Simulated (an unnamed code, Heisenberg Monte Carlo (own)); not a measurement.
# From J_ij to an ordering temperature, by hand: MnH2O2 (Pyrochroite)

Given the computed couplings of MnH2O2 (Pyrochroite), work out by hand what they imply, and check the program's own numbers.

Main program and level: unnamed code; PBEsol with U = 4 eV on Mn d; plane-wave spin-polarised DFT, collinear, default PAW files, exchange couplings from one run's states.

In doubt: couplings from runs with rigid moments are approximate, which bears on exchange couplings and what follows from them.

## (1) Starting point

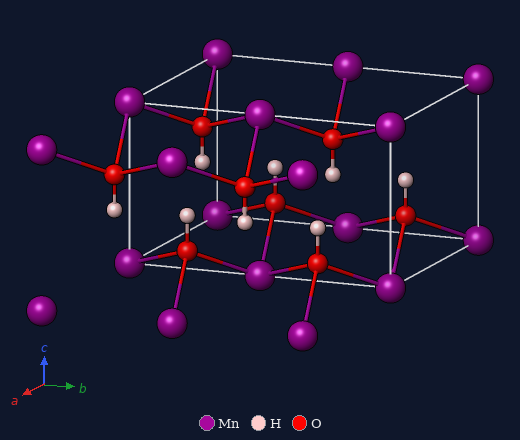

The starting structure, seen from a free direction (manganese purple, hydrogen pink, oxygen red). 2×1×1 cells are drawn. Bonds to atoms that aren't drawn are left out. Some periodic images of atoms are drawn too.

## (2) Given

File input.yaml:

```yaml
crystal:
  lattice:
    - [3.25, 0.0, 0.0]
    - [-3.25, 5.6291651246, 0.0]
    - [0.0, 0.0, 4.48]
  atoms:
    - { symbol: Mn, position: [0.0, 0.0, 0.0], spin: 4.2 }
    - { symbol: Mn, position: [0.0, 0.5, 0.0], spin: -4.2 }
    - { symbol: H, position: [0.3333333333, 0.3333333334, 0.446] }
    - { symbol: H, position: [0.3333333333, 0.8333333333, 0.446] }
    - { symbol: H, position: [0.6666666667, 0.1666666666, 0.554] }
    - { symbol: H, position: [0.6666666667, 0.6666666666, 0.554] }
    - { symbol: O, position: [0.3333333333, 0.3333333334, 0.226] }
    - { symbol: O, position: [0.3333333333, 0.8333333333, 0.226] }
    - { symbol: O, position: [0.6666666667, 0.1666666666, 0.774] }
    - { symbol: O, position: [0.6666666667, 0.6666666666, 0.774] }
magnetization:
  spin_polarized: true
kpoints:
  mp_grid: { grid: [8, 4, 6] }
  band_path:
    path:
      - [0.0, 0.0, 0.0]
      - [0.5, -0.5, 0.0]
      - [0.5, -1.0, 0.0]
      - [0.0, -0.5, 0.0]
      - [0.0, 0.0, 0.0]
      - [0.0, -0.5, 0.5]
      - [0.5, -1.0, 0.5]
    npoints: 11
hamiltonian:
  xc: pbesol
  hubbard:
    sites: [{ species: Mn, l: d, u_eff: 4.0, starting_ns: occupation_matrices }]
    projectors: ortho-atomic
scf:
  occupations: { method: fermi_dirac, width: 0.02 }
  lower_state_search: "off"
output:
  write_bands: true
  eigenstates:
    nscf_kmesh: { grid: [10, 5, 6] }
    top_band: c58
    exchange_couplings: { magnetic: [{ species: Mn }] }
checkpoint:
  read: ground.run
```

Command:

```sh
dft run input.yaml --threads 8 --pin off --max-ram 15360MiB --backend cpu --events-out ev --progress --plain --runs-dir out
```

Numbers of over 12 decimals in the logs are rounded to 6 here.

The log of the run:

```text
[...]
k-point 1 ↑: bands = [... 25 lower, 5.0942, 5.1225, 7.1350, 7.5899, 9.7743, 11.8316, 12.3763, 12.7227, ... 11 higher]
  k-point 2 ↑: bands = [... 25 lower, 4.9804, 5.0663, 7.2205, 7.5675, 10.7046, 11.9309, 12.3066, 12.7040, ... 11 higher]
  k-point 65 ↓: bands = [... 25 lower, 4.7387, 5.0960, 6.8174, 7.2869, 12.3443, 12.3955, 12.8776, 12.9049, ... 11 higher]
Occupation matrices written to <dir>
[key lines of the parts left out:]
SCF converged after 13 iterations
Magnetization: 0.0000 μB (29.0000 up, 29.0000 down)
Free energy (F): -10042.741997 eV
Fermi energy:    8.523950 eV
```

Elapsed: 3.1 min, on 8 threads of Arm Neoverse V2, shared host; peak memory 1.9 GiB.

This run about the antiferromagnetic state, at constrained moments, gave the couplings below. The convention is E = −Σ J_ij e_i·e_j over ordered pairs of unit vectors, so every pair counts twice and J > 0 favours parallel moments. The Mn atoms that carry the moments see the same couplings, so one of them stands for all; s is +1 for neighbours whose moment is parallel in this state and −1 for opposed ones.

| distance (Å) | neighbours z | s | J (meV) |
| --- | --- | --- | --- |
| 3.25 | 2 | +1 | -0.366 |
| 3.25 | 4 | -1 | -1.7 |
| 4.48 | 2 | +1 | 0.00932 |
| 5.53 | 4 | +1 | -0.0124 |
| 5.53 | 8 | -1 | -0.0234 |
| 5.63 | 2 | +1 | -0.00179 |
| 5.63 | 4 | -1 | 0.00349 |
| 6.50 | 6 | +1 | -0.136 |
| 7.19 | 2 | +1 | -0.104 |
| 7.19 | 2 | +1 | -0.00559 |
| 7.19 | 4 | -1 | -0.00503 |
| 7.19 | 4 | -1 | -0.0968 |

Shells beyond 7.19 Å are left out: from this cut on the running sum stays, over the next shells, within 2.5 % of the sum out to 11.3 Å, so closeness to the program's value is partly built in; the exercise shows the formula.

## (3) Mean-field temperature

Replace the neighbours of one spin by their thermal mean, ⟨e_j⟩ = s_j m ẑ. Since each pair enters the energy twice, the spin feels E = −h e_z with h = 2 J₀ m and J₀ = Σ z s J. A classical unit vector in this field has m = L(h/k_BT), and the Langevin function starts as L(x) ≈ x/3. A solution with m ≠ 0 first appears where 2 J₀/(3 k_BT) = 1.

| distance (Å) | z × s × J | term (meV) | running J₀ (meV) | 2 J₀/3k_B (K) |
| --- | --- | --- | --- | --- |
| 3.25 | 2 × (+1) × (-0.366) | -0.732 | -0.732 | -5.66 |
| 3.25 | 4 × (-1) × (-1.7) | 6.8 | 6.07 | 46.9 |
| 4.48 | 2 × (+1) × (0.00932) | 0.0186 | 6.09 | 47.1 |
| 5.53 | 4 × (+1) × (-0.0124) | -0.0496 | 6.04 | 46.7 |
| 5.53 | 8 × (-1) × (-0.0234) | 0.187 | 6.22 | 48.2 |
| 5.63 | 2 × (+1) × (-0.00179) | -0.00358 | 6.22 | 48.1 |
| 5.63 | 4 × (-1) × (0.00349) | -0.0140 | 6.21 | 48.0 |
| 6.50 | 6 × (+1) × (-0.136) | -0.816 | 5.39 | 41.7 |
| 7.19 | 2 × (+1) × (-0.104) | -0.208 | 5.18 | 40.1 |
| 7.19 | 2 × (+1) × (-0.00559) | -0.0112 | 5.17 | 40.0 |
| 7.19 | 4 × (-1) × (-0.00503) | 0.0201 | 5.19 | 40.2 |
| 7.19 | 4 × (-1) × (-0.0968) | 0.387 | 5.58 | 43.2 |

With k_B = 0.08617 meV/K: T = 2 × 5.579 / (3 × 0.08617) = 43.2 K. The program, summing all shells, gives 43.1 K.

## (4) A check against total energies

The energy of a collinear order is −Σ z s J a spin, with the signs s of that order. Summed by program over every pair out to 11.3 Å, against the free energies of self-consistent runs at a smearing of 0.02 eV (meV a magnetic atom, above «antiferro q=(0,1/2,0) +−»; q in fractions of the reciprocal vectors of the smallest cell):

| typed order | from the couplings | self-consistent | largest moment (μB) |
| --- | --- | --- | --- |
| antiferro q=(0,1/2,1/2) +− | 0.670 | 0.351 | 4.18 |
| antiferro q=(0,0,1/2) +− | 13.1 | 6.32 | 4.18 |
| ferro + | 14.8 | 8.18 | 4.19 |

## (5) Results

```yaml
j0_from_the_table: 5.58 meV
mean_field_temperature_by_hand: 43.2 K
mean_field_temperature_of_the_program: 43.1 K
```

What this shows: The table gives J₀ = 5.58 meV and a mean-field temperature of 43.2 K, 0.10 % from the program's value. Summed by distance, the neighbours at 3.25 Å support the order most, with 6.07 meV. The negative terms, 7 of 12, work against the order and lower J₀ by 1.83 meV together. The couplings miss the energies of the other orders by up to 107 %; leaving out the last 1 Å of pairs moves the sums by under 0.01 meV. Fluctuations lower the estimate: 19.5 K by Monte Carlo (own code), smoothed heat-capacity peak and 21.1 K by its susceptibility peak, against 43.1 K in mean field.

What this leaves open: In sibling runs with other settings (the kind of rotation, the Hubbard U and the functional; 2 of 6 at rigid moments) this order has 37.8 K in mean field; it is not, or not firmly, in 5 (rigid moments, U = 0, LDA with U = 4 eV on Mn d and U = 2.4 eV on Mn d, among others). This exercise is set only for crystals whose listed pairs give the program's mean-field value within 4 %, so that agreement is no test of the method. Temperatures are for classical spins of fixed length. The cell is a database entry; whether it is the phase that this substance takes at low temperature was not checked, so the results belong to this structure alone. The program's own search for lower states was off in the run that this rests on.

[Logs and program files are shortened in this print: banners, set-up blocks, solver, clock and traceback lines can be left out without a mark of their own.]

[Logs are printed without paths, hosts, clocks, repeated set-up lines and the standing remarks that a program may print on its own settings, such as how far it seeks lower states.]

[Hosts, paths, dates, database ids (printed as entryN), source tags and the programs' standing remarks are cut or masked in the printed files.]

[Where a cell is said to come from a database of computed structures, the database is the Materials Project.]
